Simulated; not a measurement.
# How the atoms of LiCl vibrate

LiCl, hexagonal, space group P6₃mc (No. 186), with a = 3.798 Å and c = 6.038 Å. Drawn is one of the zone-centre modes. The arrows give direction and relative size of each atom's displacement. Modes computed with LDA by linear response (a plane-wave cutoff of 898 eV and 6 × 6 × 4 k-points).

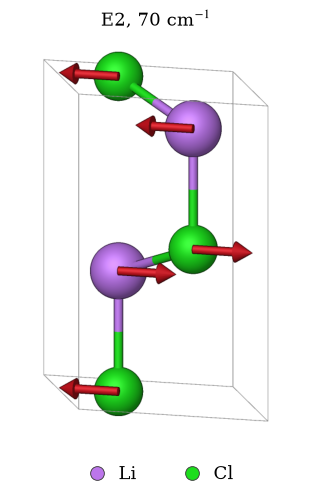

The E2 mode at 70 cm⁻¹ is twofold, so the motion can also point elsewhere; in it Cl has 84 % of the kinetic energy. It is seen in Raman scattering.

LiCl normally takes another structure (Fm3̄m).

Cost of the run (DFPT phonons and Raman tensors, LDA, LiCl, 4 atoms, k-mesh 6×6×4, cutoff 898 eV): 47 s of wall time on 8 threads of Arm Neoverse V2, shared host.
